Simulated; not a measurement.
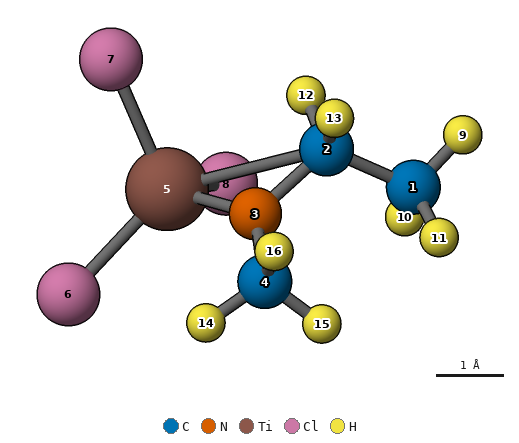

**Figure 1.** The structure as given in the input (ball-and-stick view, seen at a tilt; atoms are numbered from 1 in the order of the input). Sticks mark near contacts.

Molecular dynamics of C₃H₈Cl₃NTi (part 1 of 2)

C₃H₈Cl₃NTi, computed with RKS revPBE-d3bj/6-31G*.

The geometry comes from this level: PBE0-D4/def2-TZVP. Figures and captions count atoms from 1; the log counts them from 0 in places.

Input file
```yaml
crystal:
  periodic: [false, false, false]
  atoms:
    - {symbol: C, position_ang: [-0.220743, -1.312804, -1.444295]}
    - {symbol: C, position_ang: [0.707302, -0.573610, -0.498047]}
    - {symbol: N, position_ang: [0.007397, 0.220457, 0.502926]}
    - {symbol: C, position_ang: [-0.725296, -0.515780, 1.502714]}
    - {symbol: Ti, position_ang: [0.302032, 2.005684, 0.271291]}
    - {symbol: Cl, position_ang: [-0.874624, 3.070753, 1.778070]}
    - {symbol: Cl, position_ang: [2.462813, 2.365270, 0.532338]}
    - {symbol: Cl, position_ang: [-0.319607, 2.534321, -1.779361]}
    - {symbol: H, position_ang: [0.364720, -1.849746, -2.193175]}
    - {symbol: H, position_ang: [-0.877327, -0.610133, -1.960702]}
    - {symbol: H, position_ang: [-0.836460, -2.043570, -0.917104]}
    - {symbol: H, position_ang: [1.357606, 0.091475, -1.081462]}
    - {symbol: H, position_ang: [1.382715, -1.267200, 0.020463]}
    - {symbol: H, position_ang: [-1.139534, 0.166323, 2.243437]}
    - {symbol: H, position_ang: [-1.551325, -1.078374, 1.055332]}
    - {symbol: H, position_ang: [-0.062369, -1.225867, 2.012076]}
basis:
  gaussian: {orbitals: "6-31G*"}
hamiltonian: {xc: {name: revPBE}, dispersion: d3bj}
md: {timestep: 0.5 fs, n_steps: 20, ensemble: nvt_langevin, temperature: 700, initial_velocities: maxwell_boltzmann, friction: 0.01, seed: 464}
```

Run as:
```bash
dft run in.yaml --threads 4 --pin off --events-out ev --progress --plain --max-ram 41984MiB --backend cpu
```

Output
```
Functional definition: revPBE
  name "revPBE"
  cite "Zhang & Yang, Phys. Rev. Lett. 80, 890 (1998) doi:10.1103/PhysRevLett.80.890"
  cite "Perdew, Burke & Ernzerhof, Phys. Rev. Lett. 77, 3865 (1996) doi:10.1103/PhysRevLett.77.3865"
  parameter kappa = 1.245
  parameter beta = 0.06672455060314922
  exchange = pbe_x(kappa = kappa, mu = beta*pi^2/3)
  correlation = pbe_c(beta = beta)
2120 factors; their error is unknown
mean field evaluation 1: about -65394.3975 eV, gradient 7.5e1 eV
mean field evaluation 2: about -64863.2984 eV, gradient 4.9e2 eV
mean field evaluation 4: about -65393.5392 eV, gradient 8.6e1 eV
mean field evaluation 8: about -65407.5143 eV, gradient 5.7e-1 eV
mean field -65407.51588028 eV, -2403.6818737939 hartree, gradient 1.2e-5 eV, S^2 0.000000; 0 other end points of the search recorded, 0 dependent functions left out
the calculation of the forces begins
reference -65407.51596969 eV, -2403.6818770795 hartree; 53, 53 occupied and 116, 116 virtual orbitals, 2120 factors
md step     0: t =     0.00 fs  T =   656.3 K  F+E_penalty+E_count = -65408.82026848 eV  E_kin = 1.357230 eV  (55 SCF iters)
these checks for a lower state are left out or cut short: starts, cluster_reference, orbital_swaps, neighbouring_geometries, increment
2120 factors; their error is unknown
mean field evaluation 16: about -65407.4984 eV, gradient 4.1e-1 eV
mean field -65407.49871798 eV, -2403.6812430906 hartree, gradient 1.1e-5 eV, S^2 0.000000; 0 other end points of the search recorded, 0 dependent functions left out
[... from here on the field's lines of each further geometry are left out, up to the last ...]
md step     1: t =     0.50 fs  T =   646.2 K  F+E_penalty+E_count = -65408.80342308 eV  E_kin = 1.336421 eV  (36 SCF iters, 3 dispersion substeps)
md step     2: t =     1.00 fs  T =   581.4 K  F+E_penalty+E_count = -65408.74177260 eV  E_kin = 1.202455 eV  (36 SCF iters, 3 dispersion substeps)
md step     3: t =     1.50 fs  T =   533.0 K  F+E_penalty+E_count = -65408.65829852 eV  E_kin = 1.102400 eV  (36 SCF iters, 3 dispersion substeps)
md step     4: t =     2.00 fs  T =   512.3 K  F+E_penalty+E_count = -65408.56902920 eV  E_kin = 1.059466 eV  (36 SCF iters, 3 dispersion substeps)
md step     5: t =     2.50 fs  T =   433.4 K  F+E_penalty+E_count = -65408.48280208 eV  E_kin = 0.896263 eV  (36 SCF iters, 3 dispersion substeps)
md step     6: t =     3.00 fs  T =   420.0 K  F+E_penalty+E_count = -65408.41579419 eV  E_kin = 0.868635 eV  (35 SCF iters, 3 dispersion substeps)
md step     7: t =     3.50 fs  T =   398.5 K  F+E_penalty+E_count = -65408.37262415 eV  E_kin = 0.824130 eV  (35 SCF iters, 3 dispersion substeps)
md step     8: t =     4.00 fs  T =   401.9 K  F+E_penalty+E_count = -65408.34942648 eV  E_kin = 0.831158 eV  (35 SCF iters, 3 dispersion substeps)
md step     9: t =     4.50 fs  T =   391.9 K  F+E_penalty+E_count = -65408.34182935 eV  E_kin = 0.810415 eV  (35 SCF iters, 3 dispersion substeps)
md step    10: t =     5.00 fs  T =   397.4 K  F+E_penalty+E_count = -65408.34429904 eV  E_kin = 0.821812 eV  (35 SCF iters, 3 dispersion substeps)
md step    11: t =     5.50 fs  T =   385.0 K  F+E_penalty+E_count = -65408.35209880 eV  E_kin = 0.796268 eV  (35 SCF iters, 3 dispersion substeps)
md step    12: t =     6.00 fs  T =   386.1 K  F+E_penalty+E_count = -65408.35709647 eV  E_kin = 0.798512 eV  (35 SCF iters, 3 dispersion substeps)
md step    13: t =     6.50 fs  T =   359.3 K  F+E_penalty+E_count = -65408.34638471 eV  E_kin = 0.743013 eV  (35 SCF iters, 3 dispersion substeps)
md step    14: t =     7.00 fs  T =   346.3 K  F+E_penalty+E_count = -65408.31207196 eV  E_kin = 0.716284 eV  (35 SCF iters, 3 dispersion substeps)
md step    15: t =     7.50 fs  T =   303.2 K  F+E_penalty+E_count = -65408.26262817 eV  E_kin = 0.627168 eV  (35 SCF iters, 3 dispersion substeps)
md step    16: t =     8.00 fs  T =   296.5 K  F+E_penalty+E_count = -65408.21920493 eV  E_kin = 0.613292 eV  (37 SCF iters, 3 dispersion substeps)
md step    17: t =     8.50 fs  T =   305.1 K  F+E_penalty+E_count = -65408.19548106 eV  E_kin = 0.630923 eV  (37 SCF iters, 3 dispersion substeps)
md step    18: t =     9.00 fs  T =   297.5 K  F+E_penalty+E_count = -65408.20516067 eV  E_kin = 0.615371 eV  (35 SCF iters, 3 dispersion substeps)
md step    19: t =     9.50 fs  T =   321.7 K  F+E_penalty+E_count = -65408.25211125 eV  E_kin = 0.665430 eV  (35 SCF iters, 3 dispersion substeps)
the calculation of the forces begins
reference -65406.99980730 eV, -2403.6629084614 hartree; 53, 53 occupied and 116, 116 virtual orbitals, 2120 factors
2120 factors; their error is unknown
mean field evaluation 160: about -65406.9997 eV, gradient 1.0e-5 eV
mean field -65406.99971731 eV, -2403.6629051545 hartree, gradient 1.0e-5 eV, S^2 0.000000; 1 other end points of the search recorded, 0 dependent functions left out
the calculation of the forces begins
reference -65406.99980730 eV, -2403.6629084614 hartree; 53, 53 occupied and 116, 116 virtual orbitals, 2120 factors
md step    20: t =    10.00 fs  T =   342.8 K  F+E_penalty+E_count = -65408.31822729 eV  E_kin = 0.708980 eV  (48 SCF iters, 3 dispersion substeps)
```

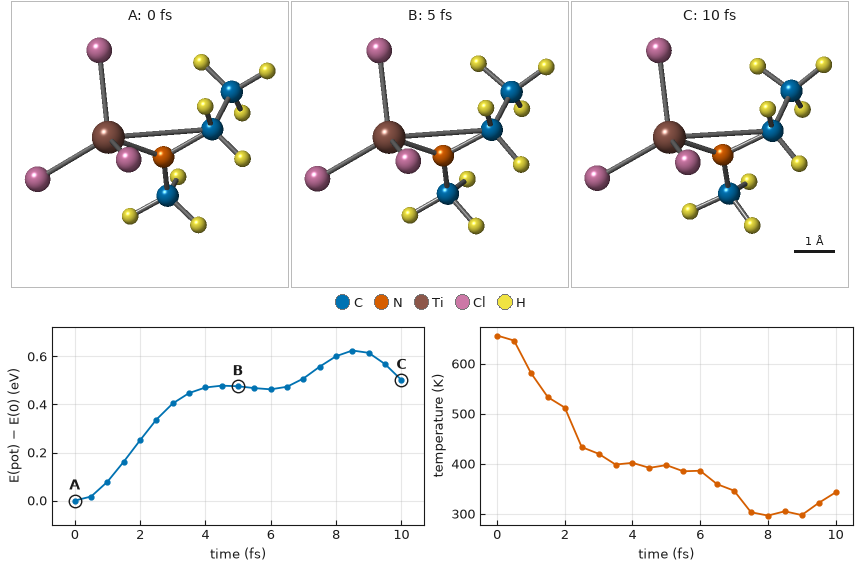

**Figure 2.** Frames of the molecular dynamics (ball-and-stick, seen at a tilt) above the curves, on which the letters mark them. The trajectory kept here has 21 frames over 10 fs. The temperature starts at 656 K, ranges from 297 to 656 K and averages 340 K over the second half. The potential energy ends 0.502 eV above its first value. After an unweighted best fit of the last frame on the first, the root-mean-square displacement is 0.15 Å, and H15 has moved furthest (0.32 Å).

```
Total energy: -65408.31831728 eV, -2403.7113628095 hartree
Atom 0 at    -0.281772    -1.302731    -1.478377 Å, force    -0.377496    -0.285645     0.968424 eV/Å
Atom 1 at     0.679144    -0.597115    -0.481688 Å, force     0.556763    -0.251095    -2.132206 eV/Å
Atom 2 at     0.029444     0.262738     0.442281 Å, force    -1.481038    -1.840643     0.371296 eV/Å
Atom 3 at    -0.641632    -0.517607     1.433232 Å, force     0.592090     1.885392     2.597054 eV/Å
Atom 4 at     0.304007     1.977946     0.265665 Å, force     0.758268     2.796846    -0.159301 eV/Å
Atom 5 at    -0.848362     3.079274     1.776863 Å, force    -0.178889     0.066430     0.221014 eV/Å
Atom 6 at     2.501475     2.385683     0.572668 Å, force    -0.183814    -0.127461    -0.096119 eV/Å
Atom 7 at    -0.397186     2.533154    -1.756572 Å, force    -0.024889     0.066491    -0.354766 eV/Å
Atom 8 at     0.184009    -1.769597    -2.342211 Å, force     0.610406    -0.141262    -0.174912 eV/Å
Atom 9 at    -0.929128    -0.528998    -1.843209 Å, force    -0.698770     0.719158    -0.550885 eV/Å
Atom 10 at    -0.946949    -2.064970    -1.010352 Å, force     0.395968     0.205006     0.045742 eV/Å
Atom 11 at     1.375816     0.030900    -1.061281 Å, force     0.355838    -0.247658    -0.222503 eV/Å
Atom 12 at     1.236013    -1.280921     0.132964 Å, force     0.923994    -0.857879     0.170276 eV/Å
Atom 13 at    -1.159695     0.164634     2.135061 Å, force    -0.257060    -0.308923    -0.173195 eV/Å
Atom 14 at    -1.271015    -1.284669     1.092589 Å, force    -1.322095    -1.148346    -1.006782 eV/Å
Atom 15 at     0.151059    -0.978195     2.022286 Å, force     0.330722    -0.530408     0.496863 eV/Å
Dipole moment:    -0.237389    -1.059581     0.076337 e Å
```

Trajectory as extended XYZ (Å, eV, eV/Å), 21 frames, from step=0 to step=20
```
16
Properties=species:S:1:pos:R:3:forces:R:3 step=0 time_fs=0.0 energy=-65408.82027 temperature=656.2
C    -0.2207   -1.3128   -1.4443   -0.1043  -0.0834  -0.1138
C     0.7073   -0.5736   -0.4980    0.2269  -0.0746  -0.1369
N     0.0074    0.2205    0.5029   -0.0392   0.1500   0.0661
C    -0.7253   -0.5158    1.5027   -0.1403  -0.0864   0.2008
Ti    0.3020    2.0057    0.2713   -0.0330   0.1509   0.0184
Cl   -0.8746    3.0708    1.7781   -0.2127   0.2028   0.2708
Cl    2.4628    2.3653    0.5323    0.4126   0.0654   0.0518
Cl   -0.3196    2.5343   -1.7794   -0.1133   0.0958  -0.3803
H     0.3647   -1.8497   -2.1932    0.2013  -0.1858  -0.2621
H    -0.8773   -0.6101   -1.9607   -0.2195   0.2410  -0.1649
H    -0.8365   -2.0436   -0.9171   -0.2137  -0.2493   0.1726
H     1.3576    0.0915   -1.0815    0.1938   0.1973  -0.1714
H     1.3827   -1.2672    0.0205    0.2342  -0.2205   0.1826
H    -1.1395    0.1663    2.2434   -0.1361   0.2353   0.2444
H    -1.5513   -1.0784    1.0553   -0.2818  -0.1914  -0.1515
H    -0.0624   -1.2259    2.0121    0.2251  -0.2472   0.1734
16
Properties=species:S:1:pos:R:3:forces:R:3 step=1 time_fs=0.5 energy=-65408.80342 temperature=646.2
C    -0.2225   -1.3109   -1.4431    0.0385  -0.3102  -0.5661
C     0.7029   -0.5718   -0.4984    0.6362  -0.5835   0.1906
N     0.0094    0.2240    0.4985   -0.1917  -0.0283   0.1187
C    -0.7207   -0.5116    1.4975   -0.1472  -0.8733  -0.0240
Ti    0.3018    2.0032    0.2712    0.0288   0.3653  -0.0049
Cl   -0.8725    3.0706    1.7783   -0.2133   0.1957   0.2720
Cl    2.4647    2.3656    0.5339    0.3740   0.0516   0.0432
Cl   -0.3239    2.5341   -1.7774   -0.1097   0.0950  -0.3810
H     0.3585   -1.8531   -2.2137   -0.0128   0.0837   0.1098
H    -0.8854   -0.6098   -1.9519   -0.1995   0.3077  -0.2130
H    -0.8487   -2.0418   -0.9334   -0.1855  -0.3175   0.2850
H     1.3553    0.0890   -1.0770    0.2902   0.2316  -0.2556
H     1.3840   -1.2770    0.0407   -0.1132   0.1563  -0.1630
H    -1.1218    0.1657    2.2332   -0.3924   0.4473   0.4866
H    -1.5473   -1.1115    1.0516    0.1247   0.2275   0.0818
H    -0.0464   -1.2206    2.0154    0.0729  -0.0488   0.0199
16
Properties=species:S:1:pos:R:3:forces:R:3 step=2 time_fs=1.0 energy=-65408.74177 temperature=581.4
C    -0.2241   -1.3093   -1.4421    0.0567  -0.4660  -0.9434
C     0.6987   -0.5698   -0.4986    0.9995  -1.0508   0.4758
N     0.0117    0.2274    0.4942   -0.3480  -0.2113   0.1849
C    -0.7166   -0.5076    1.4922   -0.1196  -1.5843  -0.2104
Ti    0.3015    2.0009    0.2711    0.0967   0.5822  -0.0315
Cl   -0.8705    3.0704    1.7782   -0.2158   0.1905   0.2755
Cl    2.4667    2.3661    0.5355    0.3321   0.0378   0.0343
Cl   -0.3281    2.5340   -1.7757   -0.1058   0.0938  -0.3798
H     0.3507   -1.8559   -2.2322   -0.1541   0.2946   0.4029
H    -0.8940   -0.6083   -1.9439   -0.1449   0.3321  -0.2311
H    -0.8610   -2.0409   -0.9487   -0.1373  -0.3531   0.3740
H     1.3536    0.0866   -1.0724    0.3821   0.2627  -0.3367
H     1.3855   -1.2870    0.0606   -0.4116   0.4876  -0.4779
H    -1.1047    0.1658    2.2243   -0.6322   0.6393   0.7063
H    -1.5426   -1.1440    1.0476    0.4591   0.6252   0.2782
H    -0.0321   -1.2153    2.0187   -0.0568   0.1197  -0.1211
16
Properties=species:S:1:pos:R:3:forces:R:3 step=3 time_fs=1.5 energy=-65408.65830 temperature=533.0
C    -0.2253   -1.3077   -1.4414   -0.0616  -0.5542  -1.2182
C     0.6949   -0.5685   -0.4988    1.3189  -1.3723   0.6727
N     0.0143    0.2309    0.4900   -0.5003  -0.3994   0.2472
C    -0.7128   -0.5039    1.4865   -0.1176  -2.0986  -0.2769
Ti    0.3010    1.9986    0.2708    0.1681   0.8036  -0.0521
Cl   -0.8689    3.0705    1.7782   -0.2155   0.1834   0.2749
Cl    2.4689    2.3668    0.5372    0.2862   0.0240   0.0249
Cl   -0.3320    2.5339   -1.7741   -0.1027   0.0929  -0.3799
H     0.3410   -1.8571   -2.2472   -0.2181   0.4362   0.5916
H    -0.9038   -0.6056   -1.9359   -0.0532   0.3187  -0.2252
H    -0.8738   -2.0404   -0.9632   -0.0642  -0.3551   0.4399
H     1.3535    0.0854   -1.0687    0.4299   0.2463  -0.3797
H     1.3853   -1.2952    0.0799   -0.6251   0.7310  -0.7381
H    -1.0899    0.1682    2.2180   -0.8081   0.7354   0.8213
H    -1.5360   -1.1744    1.0437    0.7004   0.9737   0.4254
H    -0.0205   -1.2088    2.0214   -0.1370   0.2345  -0.2277
16
Properties=species:S:1:pos:R:3:forces:R:3 step=4 time_fs=2.0 energy=-65408.56903 temperature=512.3
C    -0.2264   -1.3060   -1.4411   -0.2938  -0.6191  -1.4062
C     0.6912   -0.5680   -0.4989    1.6041  -1.5577   0.7859
N     0.0170    0.2341    0.4857   -0.6467  -0.5724   0.3068
C    -0.7087   -0.5006    1.4806   -0.1417  -2.4528  -0.2250
Ti    0.3005    1.9964    0.2705    0.2352   1.0227  -0.0685
Cl   -0.8677    3.0707    1.7784   -0.2120   0.1743   0.2702
Cl    2.4712    2.3675    0.5392    0.2407   0.0107   0.0157
Cl   -0.3359    2.5339   -1.7726   -0.0993   0.0918  -0.3794
H     0.3302   -1.8562   -2.2595   -0.2341   0.5227   0.7091
H    -0.9141   -0.6017   -1.9289    0.0634   0.2774  -0.1980
H    -0.8873   -2.0400   -0.9754    0.0470  -0.3111   0.4641
H     1.3547    0.0848   -1.0657    0.4361   0.1878  -0.3851
H     1.3820   -1.3011    0.0989   -0.7569   0.8901  -0.9487
H    -1.0776    0.1720    2.2137   -0.9226   0.7428   0.8380
H    -1.5275   -1.2027    1.0396    0.8763   1.2740   0.5390
H    -0.0094   -1.2013    2.0243   -0.1959   0.3187  -0.3179
16
Properties=species:S:1:pos:R:3:forces:R:3 step=5 time_fs=2.5 energy=-65408.48280 temperature=433.4
C    -0.2275   -1.3042   -1.4412   -0.6066  -0.6327  -1.5367
C     0.6874   -0.5680   -0.4986    1.8687  -1.6509   0.8158
N     0.0193    0.2371    0.4816   -0.7834  -0.7200   0.3634
C    -0.7044   -0.4980    1.4748   -0.1379  -2.7130  -0.1282
Ti    0.3003    1.9942    0.2702    0.2938   1.2279  -0.0834
Cl   -0.8665    3.0708    1.7785   -0.2079   0.1649   0.2647
Cl    2.4733    2.3682    0.5414    0.2009  -0.0014   0.0072
Cl   -0.3398    2.5338   -1.7711   -0.0955   0.0910  -0.3786
H     0.3191   -1.8533   -2.2695   -0.2142   0.5626   0.7701
H    -0.9244   -0.5962   -1.9240    0.2088   0.1916  -0.1368
H    -0.9000   -2.0400   -0.9850    0.1706  -0.2388   0.4567
H     1.3566    0.0842   -1.0645    0.4070   0.1023  -0.3536
H     1.3760   -1.3051    0.1163   -0.8298   0.9892  -1.1166
H    -1.0672    0.1749    2.2095   -1.0168   0.7425   0.8421
H    -1.5175   -1.2274    1.0365    0.9910   1.5059   0.6147
H     0.0021   -1.1925    2.0277   -0.2486   0.3788  -0.4008
16
Properties=species:S:1:pos:R:3:forces:R:3 step=6 time_fs=3.0 energy=-65408.41579 temperature=420.0
C    -0.2289   -1.3031   -1.4418   -0.9586  -0.5724  -1.6197
C     0.6837   -0.5684   -0.4979    2.0944  -1.6847   0.7674
N     0.0217    0.2400    0.4779   -0.9146  -0.8610   0.4104
C    -0.7001   -0.4962    1.4690   -0.1343  -2.7891   0.0775
Ti    0.3004    1.9921    0.2699    0.3438   1.4273  -0.0974
Cl   -0.8653    3.0712    1.7786   -0.2021   0.1545   0.2571
Cl    2.4753    2.3690    0.5437    0.1663  -0.0123  -0.0008
Cl   -0.3437    2.5335   -1.7699   -0.0908   0.0898  -0.3756
H     0.3074   -1.8495   -2.2781   -0.1677   0.5711   0.7888
H    -0.9350   -0.5890   -1.9208    0.3787   0.0620  -0.0489
H    -0.9116   -2.0406   -0.9929    0.2868  -0.1590   0.4358
H     1.3583    0.0837   -1.0640    0.3624   0.0059  -0.3075
H     1.3685   -1.3078    0.1308   -0.8565   1.0408  -1.2359
H    -1.0607    0.1778    2.2066   -1.0551   0.6818   0.7754
H    -1.5047   -1.2469    1.0364    1.0219   1.6451   0.6271
H     0.0131   -1.1818    2.0305   -0.2744   0.4003  -0.4535
```

Run time: the run behind this (16 atoms in its input) took 60 s of wall time on 4 threads of AMD EPYC 7R13. The host was shared, so the time is rough. The program was a development build.
